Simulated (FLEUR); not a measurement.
**Energy mapping worked by hand: EuSe**

Can a spin model with one coupling foretell the energy of a further order of EuSe?

Main program and level: FLEUR MaX-R8.1; PBE with U = 6 eV on Eu f; all-electron FLAPW, Dirac cores, scalar-relativistic bands.

## Step 1: Starting point

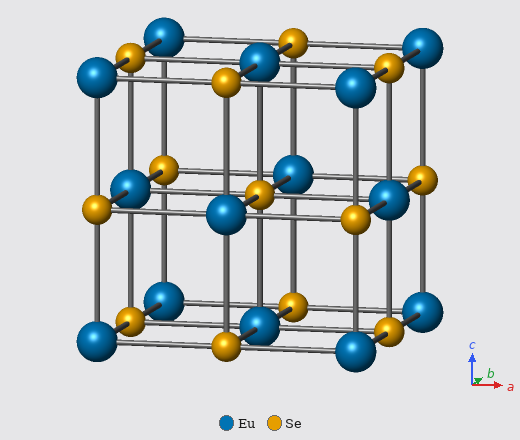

The starting structure, seen slightly off an axis (europium blue, selenium orange). This picture shows the conventional cell, with its axes. Some periodic images of atoms are drawn too.

## Step 2: The parallel order

All energies count from this run. A Hubbard U acts on the open shell, since semilocal functionals spread its electrons too much.

The file n_mmp_mat seeds the f occupations with whole cubic orbitals by Hund's first rule, so that the U acts from the first pass. inpgen writes inp.xml from crystal.txt; cutoffs, mixing, functional, smearing and local orbitals are then set in the file. The k list default-1 (kpts.xml, not shown) is a Γ-centred 6×6×6 mesh; where the ranks do not divide the number of points, some are split in two of half the weight.

File inp.xml:

```
<?xml version="1.0" encoding="UTF-8" standalone="no"?>
<fleurInput fleurInputVersion="0.39">
   <comment>
      EuSe
   </comment>
   <calculationSetup>
      <cutoffs Kmax="3.6" Gmax="10.8" GmaxXC="10.8" numbands="0"/>
      <scfLoop itmax="120" minDistance="0.0001" maxIterBroyd="15" imix="Anderson" alpha="0.05" precondParam="0.0" spinf="2.0" sdNocoIR="T"/>
      <coreElectrons ctail="T" frcor="F" kcrel="0" coretail_lmax="0"/>
      <xcFunctional name="pbe" relativisticCorrections="F"/>
      <magnetism jspins="2"/>
      <soc l_soc="F" theta="0.0" phi="0.0" spav="F"/>
      <expertModes spex="0" secvar="F"/>
      <geometryOptimization l_f="F" forcealpha="1.0" forcemix="BFGS" epsdisp="0.00001" epsforce="0.00001"/>
      <ldaU l_linMix="F" mixParam="0.05" spinf="1.0"/>
   </calculationSetup>
   <cell>
      <bzIntegration valenceElectrons="33.0" mode="hist" fermiSmearingEnergy="0.00183747">
         <kPointListSelection listName="default-1"/>
         <xi:include xmlns:xi="http://www.w3.org/2001/XInclude" href="kpts.xml"> </xi:include>
      </bzIntegration>
      <xi:include xmlns:xi="http://www.w3.org/2001/XInclude" href="sym.xml"> </xi:include>
      <bulkLattice scale="1.0">
         <bravaisMatrix>
            <row-1>    0.0000000000000000     5.8496472186992996     5.8496472186992996</row-1>
            <row-2>    5.8496472186992996     0.0000000000000000     5.8496472186992996</row-2>
            <row-3>    5.8496472186992996     5.8496472186992996     0.0000000000000000</row-3>
         </bravaisMatrix>
      </bulkLattice>
   </cell>
   <atomSpecies>
      <species name="Europium (7.000" element="Eu" atomicNumber="63">
         <mtSphere radius="2.8" gridPoints="925" logIncrement="0.014"/>
         <atomicCutoffs lmax="10" lnonsphr="8"/>
         <electronConfig flipSpins="F">
            <coreConfig>(1s1/2) (2s1/2) (2p1/2) (2p3/2) (3s1/2) (3p1/2) (3p3/2) (4s1/2) (3d3/2) (3d5/2) (4p1/2) (4p3/2) (4d3/2) (4d5/2)</coreConfig>
            <valenceConfig>(5s1/2) (5p1/2) (5p3/2) (6s1/2) (4f5/2) (4f7/2)</valenceConfig>
            <stateOccupation state="(4f5/2)" spinUp="3.0" spinDown="0.0"/>
            <stateOccupation state="(4f7/2)" spinUp="4.0" spinDown="0.0"/>
         </electronConfig>
         <energyParameters s="6" p="6" d="5" f="4"/>
         <ldaU l="3" U="6.0" J="0.0" l_amf="F"/>
         <lo type="SCLO" l="0" n="5" eDeriv="0"/>
         <lo type="SCLO" l="1" n="5" eDeriv="0"/>
      </species>
      <species name="Selenium (Se)" element="Se" atomicNumber="34">
         <mtSphere radius="2.8" gridPoints="925" logIncrement="0.014"/>
         <atomicCutoffs lmax="10" lnonsphr="8"/>
         <electronConfig flipSpins="F">
            <coreConfig>(1s1/2) (2s1/2) (2p1/2) (2p3/2) (3s1/2) (3p1/2) (3p3/2)</coreConfig>
            <valenceConfig>(4s1/2) (3d3/2) (3d5/2) (4p1/2) (4p3/2)</valenceConfig>
            <stateOccupation state="(4p1/2)" spinUp="0.666667" spinDown="0.666667"/>
            <stateOccupation state="(4p3/2)" spinUp="1.333333" spinDown="1.333333"/>
         </electronConfig>
         <energyParameters s="4" p="4" d="3" f="4"/>
      </species>
   </atomSpecies>
   <atomGroups>
      <atomGroup species="Europium (7.000">
         <relPos label="                   1">.0000000000 .0000000000 .0000000000</relPos>
         <force calculate="T" relaxXYZ="TTT"/>
      </atomGroup>
      <atomGroup species="Selenium (Se)">
         <relPos label="                   2">1.000/2.000 1.000/2.000 1.000/2.000</relPos>
         <force calculate="T" relaxXYZ="TTT"/>
      </atomGroup>
   </atomGroups>
   <output dos="F" band="F" slice="F">
      <bandDOS minEnergy="-.5*Htr" maxEnergy="0.5*Htr" sigma="0.015" storeEVData="T"/>
      <plotting iplot="0" polar="F">
         <plot TwoD="T" vec1="  1.0  0.0  0.0" vec2="  0.0  1.0  0.0" vec3="  0.0  0.0  1.0" zero="  0.0  0.0  0.0" file="plot"/>
      </plotting>
      <moessbauerParams electricFieldGradient="F" isomerShift="F" coreHyperfine="F" valenceHyperfine="F"/>
   </output>
</fleurInput>
```

File crystal.txt:

```
EuSe
&input film=F cartesian=F /
0.00000000000  3.09550000000  3.09550000000
3.09550000000  0.00000000000  3.09550000000
3.09550000000  3.09550000000  0.00000000000
1.8897261246
1.0 1.0 1.0

2
63 0.00000000000  0.00000000000  0.00000000000 : 7.000
34 0.50000000000  0.50000000000  0.50000000000

&kpt div1=6 div2=6 div3=6 gamma=T /
```

Run with:

```console
$ OMP_NUM_THREADS=1 inpgen -f crystal.txt > inpgen.log  # inp.xml is then edited as shown
$ OMP_NUM_THREADS=1 mpirun -n 4 fleur_MPI > fleur.log
```

The log of the run:

```text
Welcome to FLEUR        (www.flapw.de)
      MaX-Release 8.1          (www.max-centre.eu)

 ========== k-point set info ==========
 Selected k-point list: default-1
 k-point list type: mesh
 6 x 6 x 6
 Number of k points: 16

 [... set-up left out ...]
 Iteration:     1   Distance:       5.02314462 me/bohr^3
 Iteration:     2   Distance:       4.60719563 me/bohr^3
 Iteration:     3   Distance:       2.27424795 me/bohr^3
 Iteration:     4   Distance:       1.06491473 me/bohr^3
 Iteration:     5   Distance:       0.95018841 me/bohr^3
[...]
[... left out ...]
            <freeEnergy value="-13282.8535818324"/>
            <extrapolationTo0K value="-13282.8535818324"/>
         </totalEnergy>
         [... left out ...]
         <ldaUDensityMatrixConvergence>
            <distance spin="1" distance="0.000001"/>
            <distance spin="2" distance="0.000000"/>
         </ldaUDensityMatrixConvergence>
         <densityConvergence units="me/bohr^3">
            <chargeDensity spin="1" distance="0.0000473118"/>
            <chargeDensity spin="2" distance="0.0000453568"/>
            <overallChargeDensity distance="0.0000914829"/>
            <spinDensity distance="0.0000149057"/>
         </densityConvergence>
      </iteration>
```

It took 10 s on 4 MPI ranks of Intel Xeon 6975P-C (Granite Rapids), shared host; peak memory 0.25 GiB; 40 s of CPU time.

Spin moment in the muffin-tin sphere by atom:

```
atom  spin moment in the muffin-tin sphere (μB)
 Eu1                                       6.96
 Se2                                      -0.06
```

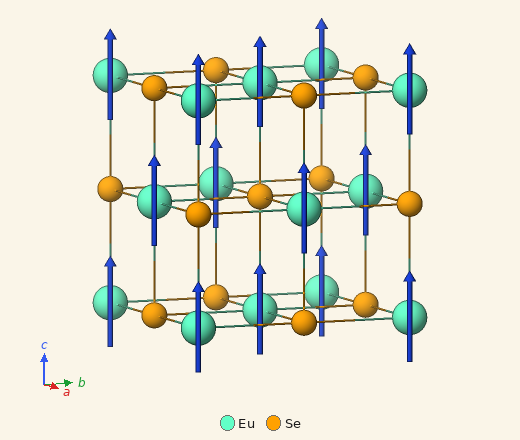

Spin moment in the muffin-tin sphere as arrows, the longest 6.96 μB. Up and down stand for the sign. Arrows give size and sign along the axis of quantisation, drawn up and down the page. Some periodic images of atoms are drawn too.

Numbers from this step:

| Quantity | Value |
| --- | --- |
| free energy | -361444.8593 eV |
| program's band gap on this mesh (in a metal only a level spacing) | 1.587 eV |
| magnetization | 7 μB |
| final state | ferromagnetic, with opposed induced moments |

After 16 cycles the largest moment stands at 6.96 μB.

## Step 3: The orders used for the fit

The other orders were run with the same settings, on meshes that hold the same points. Free energies are divided by the number of Eu atoms; q is in fractions of the reciprocal vectors of the first run's cell.

| order | atoms | mesh | free energy (eV) | eV per Eu | largest moment (μB) |
| --- | --- | --- | --- | --- | --- |
| F + | 2 | 6×6×6 | -361444.8593 | -361444.8593 | 6.96 |
| AF q=(0,0,1/2) +- | 4 | 6×6×3 | -722889.7215 | -361444.8607 | 6.97 |

## Step 4: Counting neighbours

With E = −Σ J e_i·e_j over ordered pairs of unit vectors, turning a neighbour from parallel to opposed costs 2J a Eu atom. So an order lies 2 Σ n J over the parallel one, n being the opposed neighbours in each shell.

```
shell  distance (Å)  neighbours  opposed in AF q=(0,0,1/2) +-  opposed in AF q=(0,1/2,1/2) +-
   J1          4.38          12                             6                               8
   J2          6.19           6                             6                               0
```

Only J1 is kept.

## Step 5: Solving

```
2 × 6 × J1 = -1.5 meV    (AF q=(0,0,1/2) +-)
J1 = -0.12 meV
```

## Step 6: The test

The couplings now give the orders that were left out:

```
2 × 8 × (-0.12) = -1.9 meV    (AF q=(0,1/2,1/2) +-)
```

The runs themselves:

```csv
order,atoms,mesh,free energy (eV),eV per Eu,largest moment (μB),over the parallel order (meV),foretold (meV)
"AF q=(0,1/2,1/2) +-",4,6×3×6,-722889.7145,-361444.8572,6.96,+2.0,-1.9
```

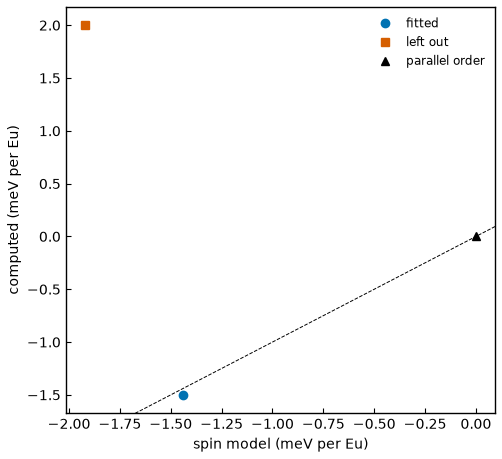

Computed energies of the orders against the model; the dashed line marks agreement.

## Step 7: One more shell

One try is to add the next shell, though changing moments can also cause the miss. Both differences then fix both couplings, and no order is left for a test.

```
2 × 6 × J1 + 2 × 6 × J2 = -1.5 meV    (AF q=(0,0,1/2) +-)
2 × 8 × J1 = +2.0 meV    (AF q=(0,1/2,1/2) +-)
J1 = +0.12 meV
J2 = -0.25 meV
```

## Step 8: Summary of results

```yaml
effective_coupling_of_the_reversed_pairs_counted_on_j1_eu_eu_at_4p38_a: -0.12 meV
largest_miss_on_the_orders_left_out: 3.9 meV
j1_with_two_shells: 0.12 meV
j2_with_two_shells: -0.25 meV
```

What this shows: The model misses the order left out by 3.9 meV, 196 % of the largest distance from the parallel order, so it fails: these couplings alone don't describe the crystal. With the next shell added the couplings are J1 = +0.12 and J2 = -0.25 meV, untested. The largest moments of the orders differ by 0.13 % of the greatest. One difference fixes one number: it sums all reversed shells and need not be the coupling of the nearest one, even in sign. The f shell is half filled, so the spin-only picture is fair.

[Logs and program files are shortened in this print: banners, set-up blocks, solver, clock and traceback lines can be left out without a mark of their own.]

[Logs are printed without paths, hosts, clocks, repeated set-up lines and the standing remarks that a program may print on its own settings, such as how far it seeks lower states.]

[Hosts, paths, dates, database ids (printed as entryN), source tags and the programs' standing remarks are cut or masked in the printed files.]

[Where a cell is said to come from a database of computed structures, the database is the Materials Project.]
